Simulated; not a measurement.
**Single-point calculation, with input and output: Zr15MoS48 (charge +1) (part 1 of 2)**

- system: Zr15MoS48 (defect cell, 64 atoms in the cell, total charge +1)
- method: DFT PBE, scalar-relativistic, plane waves, PAW, spin-polarised

The structure derives from a Materials Project entry.

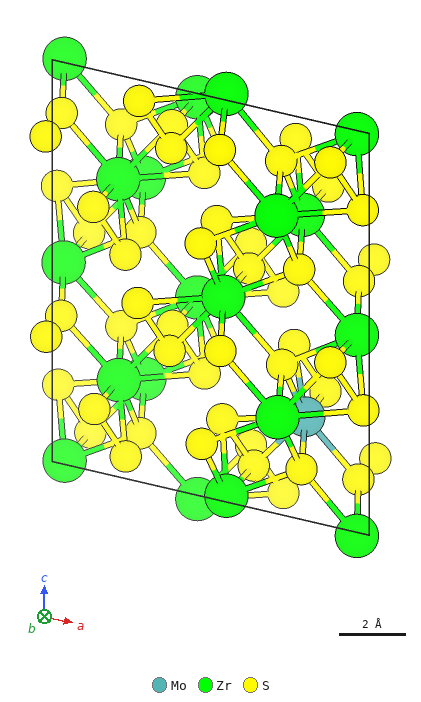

Figure 1. The structure as given in the input (ball-and-stick view of the cell of the calculation, along the b axis). An atom can appear more than once, as a periodic image.

**The input**
```yaml
crystal:
  lattice:
    - [-3.990267, 3.651625, -9.120816]
    - [-6.366702, 3.651625, 9.120816]
    - [10.356969, 7.303249, 0.0]
  atoms:
    - { symbol: Mo, position: [0.7974911144, 0.4363712103, 0.2578837762], spin: 0.2 }
    - { symbol: Zr, position: [0.2904587551, 0.9421355851, 0.2590775853] }
    - { symbol: Zr, position: [0.0359071035, 0.6839652636, 0.5020581494] }
    - { symbol: Zr, position: [0.5397657059, 0.1931261115, 0.509043249] }
    - { symbol: Zr, position: [0.2888960496, 0.9434799886, 0.7591649139] }
    - { symbol: Zr, position: [0.7906399426, 0.4420484685, 0.7590395998] }
    - { symbol: Zr, position: [0.5492284679, 0.1976342993, 0.0156075221] }
    - { symbol: Zr, position: [0.0390854555, 0.6924167239, 0.0094320819] }
    - { symbol: Zr, position: [0.7108122035, 0.0577229214, 0.2406691472] }
    - { symbol: Zr, position: [0.2100303044, 0.5570566885, 0.2413956291] }
    - { symbol: Zr, position: [0.9608875064, 0.3075033786, 0.4909070665] }
    - { symbol: Zr, position: [0.4572594382, 0.8094884274, 0.4921450125] }
    - { symbol: Zr, position: [0.2082698399, 0.5603328362, 0.7409047825] }
    - { symbol: Zr, position: [0.7074221883, 0.0589102895, 0.7417129922] }
    - { symbol: Zr, position: [0.4577415328, 0.8102803498, 0.9905494552] }
    - { symbol: Zr, position: [0.9607914934, 0.3065789564, 0.9911373809] }
    - { symbol: S, position: [0.8770834673, 0.0560211623, 0.4075847804] }
    - { symbol: S, position: [0.3793111365, 0.5584985815, 0.4072558544] }
    - { symbol: S, position: [0.1296973389, 0.3085780483, 0.657464458] }
    - { symbol: S, position: [0.6266974627, 0.8075391461, 0.6567789531] }
    - { symbol: S, position: [0.3773155169, 0.5590299951, 0.9061363748] }
    - { symbol: S, position: [0.8773320944, 0.0559805222, 0.9054581716] }
    - { symbol: S, position: [0.626930989, 0.8063394498, 0.1549743625] }
    - { symbol: S, position: [0.1330128338, 0.3063767881, 0.1550554891] }
    - { symbol: S, position: [0.6354932331, 0.4514438443, 0.1064449548], spin: 0.2 }
    - { symbol: S, position: [0.1201987011, 0.9432660402, 0.0942501152] }
    - { symbol: S, position: [0.8617735452, 0.6768901202, 0.3325198738], spin: 0.2 }
    - { symbol: S, position: [0.3701667429, 0.1933845489, 0.343230167] }
    - { symbol: S, position: [0.1163018768, 0.9388104726, 0.5898387339] }
    - { symbol: S, position: [0.6212226451, 0.4446389443, 0.5944371492] }
    - { symbol: S, position: [0.3754029736, 0.1977276196, 0.8486586424] }
    - { symbol: S, position: [0.8707183964, 0.6934715801, 0.8441273324] }
    - { symbol: S, position: [0.7861474904, 0.2283483243, 0.1251984794], spin: 0.2 }
    - { symbol: S, position: [0.2780365655, 0.7258361036, 0.1213240769] }
    - { symbol: S, position: [0.0282467523, 0.4706987896, 0.3677985934], spin: 0.2 }
    - { symbol: S, position: [0.5303223592, 0.9779533469, 0.3724092832] }
    - { symbol: S, position: [0.2778703556, 0.7273702953, 0.6216092919] }
    - { symbol: S, position: [0.7787585292, 0.2260369439, 0.6206601519] }
    - { symbol: S, position: [0.5286509171, 0.9782348093, 0.8723354417] }
    - { symbol: S, position: [0.0299653117, 0.4772182323, 0.8728172175] }
    - { symbol: S, position: [0.7250819834, 0.2785739851, 0.3736122118] }
    - { symbol: S, position: [0.2179355066, 0.7725025589, 0.3765525725] }
    - { symbol: S, position: [0.9676021884, 0.5222930732, 0.6263441307] }
    - { symbol: S, position: [0.4682872841, 0.0260018423, 0.6286602849] }
    - { symbol: S, position: [0.2174329563, 0.7755284325, 0.8786550314] }
    - { symbol: S, position: [0.7221648626, 0.2763389848, 0.8804598338] }
    - { symbol: S, position: [0.4715540431, 0.0264861446, 0.1305314478] }
    - { symbol: S, position: [0.9656196923, 0.5188522429, 0.1324950201] }
    - { symbol: S, position: [0.5364290514, 0.353072245, 0.2035286801], spin: 0.2 }
    - { symbol: S, position: [0.0189723985, 0.8431190162, 0.1947193664] }
    - { symbol: S, position: [0.7630619818, 0.5790124776, 0.4300642292], spin: 0.2 }
    - { symbol: S, position: [0.2693089915, 0.0932733276, 0.4438700049] }
    - { symbol: S, position: [0.0150113777, 0.8382342279, 0.6886800089] }
    - { symbol: S, position: [0.5190208327, 0.3429750491, 0.6935916221] }
    - { symbol: S, position: [0.2742417326, 0.0973186273, 0.9477796575] }
    - { symbol: S, position: [0.7678145545, 0.5925747476, 0.9434590534] }
    - { symbol: S, position: [0.9812037648, 0.1550734956, 0.3072167184] }
    - { symbol: S, position: [0.4806929311, 0.6597082981, 0.3074462351] }
    - { symbol: S, position: [0.2308963924, 0.409294106, 0.5572490553] }
    - { symbol: S, position: [0.7284606255, 0.9082871378, 0.5568183972] }
    - { symbol: S, position: [0.4796418028, 0.6595919399, 0.806356403] }
    - { symbol: S, position: [0.9793460375, 0.1562023794, 0.8053389597] }
    - { symbol: S, position: [0.7289206592, 0.9076071254, 0.0554295004] }
    - { symbol: S, position: [0.2318791169, 0.4097672808, 0.0552796727] }
magnetization:
  spin_polarized: true
total_charge: 1
basis:
  ecutwfc: 420
  fft_grid_basis: typed
kpoints:
  mp_grid: { grid: [1, 1, 1] }
hamiltonian:
  xc: pbe
  pseudopotentials: { kind: paw }
scf:
  occupations: { method: gaussian, width: 0.05 }
output:
  forces: true
  stress: false
  eigenvalues: true
  bader: true
  write_density: true
  volumetric_format: npy
  populations: true
```

Hardware: 8 threads of Arm Neoverse V1, 24 GiB of memory available, shared host.

Launched with:
```bash
dft run input.yaml --threads 8 --pin off --max-ram 16384MiB --backend cpu --events-out ev --progress --plain --runs-dir out
```

**What the program printed**
```
Engine: dft, aarch64-unknown-linux-gnu
Pseudopotentials: kind: paw
Pseudopotential: Mo, paw, valence charge 14, recommended cutoff 420 eV (normal), Mo.paw
Pseudopotential: Zr, paw, valence charge 12, recommended cutoff 420 eV (normal), Zr.paw
Pseudopotential: S, paw, valence charge 6, recommended cutoff 420 eV (normal), S.paw
Functional definition: PBE
  parameter kappa = 0.804
  parameter beta = 0.06672455060314922
  exchange = pbe_x(kappa = kappa, mu = beta*pi^2/3)
  correlation = pbe_c(beta = beta)
Crystal: 64 atoms, lattice volume = 1379.788 Å³
Basis set: ecut = 420 eV, 27007 PW (Γ), exchange–correlation on 144×160×180 points (8 copies of the dense FFT grid, shifted against one another)
Bands: 306, of which v1, the nominal top of the filled ones, is band 241 counted from 1 (240 counted from 0)
Symmetry: 1 space group operations
Space group: P1 (ITA 1), of the structure as read, at distance tolerance 1.1e-4 Å
Magnetic group: BNS 1.1 (UNI 1), of the structure as read, at distance tolerance 1.1e-4 Å
k-points: 1
Non-local potential: Mo, projectors of the file, l = 0: 3, l = 1: 2, l = 2: 2, l = 3: 1
Non-local potential: Zr, projectors of the file, l = 0: 3, l = 1: 2, l = 2: 2, l = 3: 2
Non-local potential: S, projectors of the file, l = 0: 2, l = 1: 2, l = 2: 2
PAW form: soft (Blöchl's): semilocal exchange-correlation on the pseudo side does not see the compensation charge
PAW one-centre angular grid: Mo, 590 points (default); XC on 64 Gauss nodes
PAW one-centre angular grid: Zr, 590 points (default); XC on 64 Gauss nodes
PAW one-centre angular grid: S, 110 points (default); XC on 64 Gauss nodes
Initial density: superposition of atomic densities (chi_scale 0.1, normalization cell, long waves kept (reshape's long-wave potential 0.52 eV rms))
Starting moments: Σ|m| = 1.4 μB on 7 of 64 sites
Initial wavefunctions: pseudopotential atomic-orbital guess
Functional: x = pbe(κ = 0.804, μ = 0.2195149727645171), c = pbe(β = 0.06672455060314922)
SCF iter   1: F=—  HF=-111127.059882 eV  |F-HF|=—  |Δ(HF+E_count)|=         —  Δρ=3.37e-2 (↑3.37e-2 ↓3.27e-2)  dr2=3.64e2  dr2_m=3.43e-2  M=0.340 μB ∫|m|=0.450 μB  β_m=0.30  ethr=3.10e-3  ⟨swp⟩=6.0  Hψ=2322  notcnv=0  defer=2
Mixer restart at iter 1: flushing history
preconditioner: auto → Resta (q_TF=auto, 2.289 Å⁻¹)  ε∞=6.6  [insulator: Δε(μ)=0.126 eV  Ē_g=7.967 eV  σ=0.050 eV  W_gap=0.57  n_scr=284 (ndim 8)  ℏωp=18.8 eV  f_vac=0.010  D(μ)=30.40/eV (n_scr^D=184)  ε∞_Penn≈6.6]
spin=Collinear: Resta preconditioning applied to the charge; magnetization (m = ρ↑ − ρ↓) channel mixes plain (no charge-response kernel on spin).
SCF iter   2: F=—  HF=-111102.774916 eV  |F-HF|=—  |Δ(HF+E_count)|=    2.43e1  Δρ=1.62e-2 (↑1.62e-2 ↓1.62e-2)  dr2=5.44e1  dr2_m=2.81e-2  M=0.495 μB ∫|m|=0.541 μB  β_m=0.38  ethr=3.10e-3  ⟨swp⟩=4.0  Hψ=1253  notcnv=0  defer=113
preconditioner: auto → Kerker (q_TF=auto, 2.289 Å⁻¹)  [metal: Δε(μ)=0.047 eV  Ē_g=8.391 eV  σ=0.050 eV  W_gap=0.49  n_scr=284 (ndim 8)  ℏωp=18.8 eV  f_vac=0.006  D(μ)=18.07/eV (n_scr^D=84)]
spin=Collinear: Kerker preconditioning applied to the charge; magnetization (m = ρ↑ − ρ↓) channel mixes plain (no charge-response kernel on spin).
SCF iter   3: F=—  HF=-111096.037046 eV  |F-HF|=—  |Δ(HF+E_count)|=    6.74e0  Δρ=1.04e-2 (↑1.04e-2 ↓9.34e-3)  dr2=1.22e1  dr2_m=1.54e-1  M=1.000 μB ∫|m|=1.119 μB  β_m=0.58  ethr=3.10e-3  ⟨swp⟩=7.0  Hψ=1833  notcnv=0  defer=114
SCF iter   4: F=—  HF=-111095.208483 eV  |F-HF|=—  |Δ(HF+E_count)|=   8.29e-1  Δρ=3.15e-3 (↑3.05e-3 ↓3.15e-3)  dr2=1.76e0  dr2_m=2.90e-3  M=1.000 μB ∫|m|=1.321 μB  β_m=0.63  ethr=2.54e-3  ⟨swp⟩=5.0  Hψ=1148  notcnv=0  defer=114
SCF iter   5: F=—  HF=-111095.091446 eV  |F-HF|=—  |Δ(HF+E_count)|=   1.17e-1  Δρ=1.79e-3 (↑1.79e-3 ↓1.64e-3)  dr2=6.19e-1  dr2_m=4.49e-3  M=1.000 μB ∫|m|=1.370 μB  β_m=0.82  ethr=3.65e-4  ⟨swp⟩=4.0  Hψ=952  notcnv=0  defer=114
SCF iter   6: F=—  HF=-111095.144844 eV  |F-HF|=—  |Δ(HF+E_count)|=   5.34e-2  Δρ=6.84e-4 (↑6.84e-4 ↓5.82e-4)  dr2=9.88e-2  dr2_m=4.81e-4  M=1.000 μB ∫|m|=1.373 μB  β_m=0.91  ethr=1.29e-4  ⟨swp⟩=3.0  Hψ=1112  notcnv=0  defer=114
preconditioner: auto → Resta (q_TF=auto, 2.289 Å⁻¹)  ε∞=5.9  [insulator: Δε(μ)=0.722 eV  Ē_g=8.449 eV  σ=0.050 eV  W_gap=1.00  n_scr=284 (ndim 8)  ℏωp=18.8 eV  f_vac=0.020  D(μ)=0.00/eV (n_scr^D=0)  ε∞_Penn≈5.9]
spin=Collinear: Resta preconditioning applied to the charge; magnetization (m = ρ↑ − ρ↓) channel mixes plain (no charge-response kernel on spin).
SCF iter   7: F=—  HF=-111095.152080 eV  |F-HF|=—  |Δ(HF+E_count)|=   7.24e-3  Δρ=3.28e-4 (↑3.28e-4 ↓3.04e-4)  dr2=1.21e-2  dr2_m=8.79e-5  M=1.000 μB ∫|m|=1.348 μB  β_m=0.91  ethr=2.05e-5  ⟨swp⟩=2.0  Hψ=932  notcnv=0  defer=114
SCF iter   8: F=—  HF=-111095.153347 eV  |F-HF|=—  |Δ(HF+E_count)|=   1.27e-3  Δρ=1.59e-4 (↑1.59e-4 ↓1.39e-4)  dr2=4.52e-3  dr2_m=2.21e-5  M=1.000 μB ∫|m|=1.345 μB  β_m=0.87  ethr=2.52e-6  ⟨swp⟩=2.0  Hψ=869  notcnv=0  defer=114
SCF iter   9: F=—  HF=-111095.153353 eV  |F-HF|=—  |Δ(HF+E_count)|=   6.11e-6  Δρ=4.72e-5 (↑4.62e-5 ↓4.72e-5)  dr2=2.20e-4  dr2_m=2.01e-6  M=1.000 μB ∫|m|=1.345 μB  β_m=0.92  ethr=9.41e-7  ⟨swp⟩=2.0  Hψ=869  notcnv=0  defer=114
SCF iter  10: F=—  HF=-111095.153482 eV  |F-HF|=—  |Δ(HF+E_count)|=   1.29e-4  Δρ=1.83e-5 (↑1.71e-5 ↓1.83e-5)  dr2=3.61e-5  dr2_m=8.77e-8  M=1.000 μB ∫|m|=1.346 μB  β_m=0.94  ethr=4.58e-8  ⟨swp⟩=2.0  Hψ=1077  notcnv=0  defer=114
SCF iter  11: F=—  HF=-111095.153522 eV  |F-HF|=—  |Δ(HF+E_count)|=   4.00e-5  Δρ=8.06e-6 (↑8.06e-6 ↓7.79e-6)  dr2=8.79e-6  dr2_m=1.77e-8  M=1.000 μB ∫|m|=1.346 μB  β_m=0.92  ethr=7.51e-9  ⟨swp⟩=2.5  Hψ=944  notcnv=0  defer=114
SCF iter  12: F=—  HF=-111095.153523 eV  |F-HF|=—  |Δ(HF+E_count)|=   1.54e-6  Δρ=3.18e-6 (↑3.18e-6 ↓3.04e-6)  dr2=1.57e-6  dr2_m=2.16e-9  M=1.000 μB ∫|m|=1.346 μB  β_m=0.87  ethr=1.83e-9  ⟨swp⟩=2.0  Hψ=965  notcnv=0  defer=114
SCF iter  13: F=—  HF=-111095.153524 eV  |F-HF|=—  |Δ(HF+E_count)|=   1.48e-7  Δρ=1.17e-6 (↑1.17e-6 ↓1.10e-6)  dr2=1.50e-7  dr2_m=4.98e-10  M=1.000 μB ∫|m|=1.346 μB  β_m=0.90  ethr=3.27e-10  ⟨swp⟩=2.0  Hψ=869  notcnv=0  defer=114
SCF iter  14: F=-111095.153524 eV  HF=-111095.153524 eV  |F-HF|=3.22e-9  |Δ(HF+E_count)|=   7.72e-8  Δρ=4.37e-7 (↑4.37e-7 ↓3.91e-7)  dr2=2.09e-8  dr2_m=5.14e-11  M=1.000 μB ∫|m|=1.346 μB  ethr=2.08e-11  ⟨swp⟩=11.5  Hψ=3240  notcnv=0
SCF 1 converged in 14 iterations: F = -111095.153524 eV  dr2 = 2.09e-8
  greatest PAW one-centre occupation: 0.998 electrons in one spin orbital (limit 2), on the Mo atom at site 0 (counted from 0), in its partial waves of l = 0
```

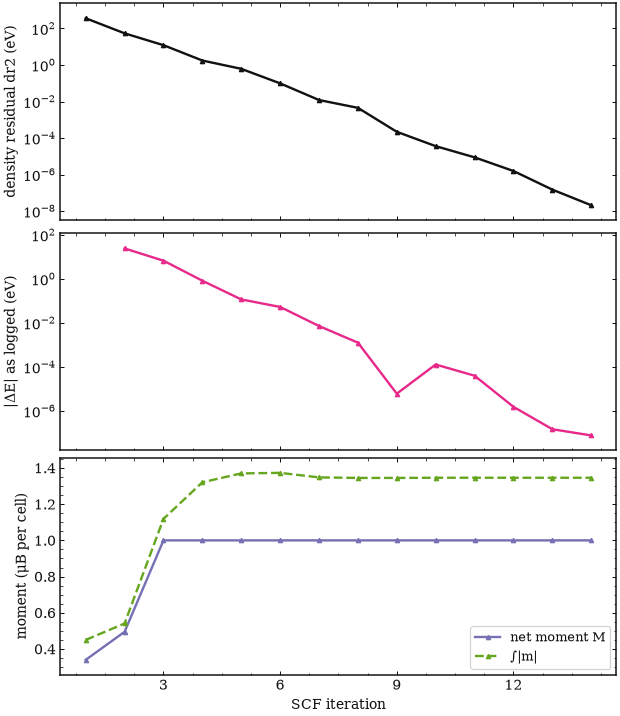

Figure 2. Convergence of the self-consistent field: density residual dr2, size of the energy change and magnetic moment against the SCF iteration. The residual falls at every step. The net moment goes from 0.3 to 1.0 μB per cell.

```
SCF converged after 14 iterations
Magnetization: 1.0000 μB (241.0000 up, 240.0000 down)
Absolute magnetization: 1.3477 μB (∫|ρ↑−ρ↓|, with the PAW one-centre terms)
Spin contamination: 0.0115 ħ² per cell (⟨S²⟩ above its minimum at these occupations)
Per-site moments (μB) at R_I (Å): [(0.6255120897853211, 1.0388509366176797), (0.0013480335425946567, 1.077929760621263), (0.016967905021786744, 1.0686124906946626), (0.0002150531431150075, 1.075838421265839), (0.009318008482808577, 1.0789071531679364), (0.00065656447036624, 1.0779025372428173), (0.01785071060754897, 1.0675209599077295), (0.00011632149651540624, 1.0748670158971971), (0.0016651756512021064, 1.0750621861829568), (0.0017548431459437485, 1.0738547629569233), (0.001621966292421807, 1.0760964295848985), (0.00037670268214782474, 1.0771385027007612), (-0.00019500919391805642, 1.0769246039609057), (-8.325895549447423e-5, 1.0772415595013152), (-0.0001441870694844409, 1.0783352112544784), (0.0016123139215520467, 1.076782635820242), (0.0029720081939999723, 0.8605346184466883), (-0.00023860953069396442, 0.8590999481286301), (-0.00018782553629249037, 0.8592292084500985), (0.0006489752947202623, 0.8591653391120073), (-8.128729053192072e-5, 0.8588550608358142), (-0.00018912191257665587, 0.8588885565476123), (0.00035243717814805413, 0.8591369291523079), (0.0019111454267800982, 0.8607083996027239), (-0.0009103890829196504, 0.8361924873218926), (-0.0001027539839331798, 0.8588691493979264), (-0.0011811553221340414, 0.836273136014406), (-0.0001582242026266768, 0.8588921523174344), (0.00017663230167100572, 0.8531646060951786), (-9.391011293764165e-5, 0.8588747903473976), (0.0006240063995145207, 0.8536996186956318), (-1.798797585222872e-5, 0.8587979498285335), (0.022027848888417592, 1.039564284398445), (-0.0004972353488321557, 1.0754116555735502), (0.02121244382538725, 1.0390762264504045), (-0.0004913277710778576, 1.0777579339556302), (0.0009883803860928316, 1.0806030491901293), (-0.0004932377486842162, 1.075838421265839), (0.0006707180586452396, 1.0789071531679364), (-0.00047385683888293516, 1.0779025372428173), (-0.010634211967880815, 1.0770518890030574), (0.0009146221980640904, 1.0782663670239538), (0.0006717222158699625, 1.078394143700933), (-2.9590559991910993e-5, 1.0793785146274546), (-0.0002320147520686925, 1.0783352112544784), (0.0006843201359916255, 1.077010208837804), (0.0006679445343506124, 1.0765904198802605), (-0.011007899716934872, 1.0783188479959889), (-0.0025402804153591397, 0.8361924873218926), (-7.356192759188375e-5, 0.8588691493979264), (-0.0022823512444945402, 0.836273136014406), (5.3704741203008456e-6, 0.8588921523174344), (-0.0004716286854547703, 0.8531646060951786), (8.458151119333077e-6, 0.8588747903473976), (-0.0006842444475512786, 0.8536996186956318), (-5.615482384938707e-5, 0.8587979498285335), (0.0021449562532468184, 0.8605346184466883), (0.0021377459245153062, 0.8590999481286301), (-0.0001974552864737122, 0.8592292084500985), (-0.00015927835903681154, 0.8591653391120073), (0.0007284751863510036, 0.8588550608358142), (-0.000162129189465702, 0.8588885565476123), (-0.000229220958653741, 0.8591369291523079), (0.003266254147889529, 0.8607083996027239)]
Free energy (F): -111095.153524 eV
Harris-Foulkes:  -111095.153524 eV  (|F-HF|=3.22e-9)
Internal energy: -111095.153524 eV  (E = F + TS)
E sigma→0 (E₀):  -111095.153524 eV
Fermi energy:    7.361114 eV
--- Per-component energies (eV) ---
  E_band       = -2679.807797
  E_kinetic    = 10545.957573
  E_local      = -26407.682107  (includes V_loc(G=0)·N_el)
  E_nonlocal   = 2684.675954
  E_hartree    = 9681.031481
  E_xc         = -7272.779765
  E_vxc        = -7293.369862  (∫ρ·V_xc dr)
  E_paw        = -76313.553774  (= ΣΔE_a)
  E_vpaw       = -1571.444996  (= ΣTr[D̂ρ^β])
  E_aug_tail   = 0.000484  (compensation charges beyond the density's cutoff)
  E_ewald      = -24012.803369
  E_smearing   = -0.000000  (= −TS)
  E_closure    = 0.000000  (closes the sum)
  E_deformation_potential = 13.985942  (in the stress; not in F)
  Σ components = -111095.153524   (vs F -111095.153524, Δ=0.00e0)
```

The run behind this (64 atoms in its input) took 1.8 min on 8 threads of Arm Neoverse V1. The machine was shared, and the program was a development build.
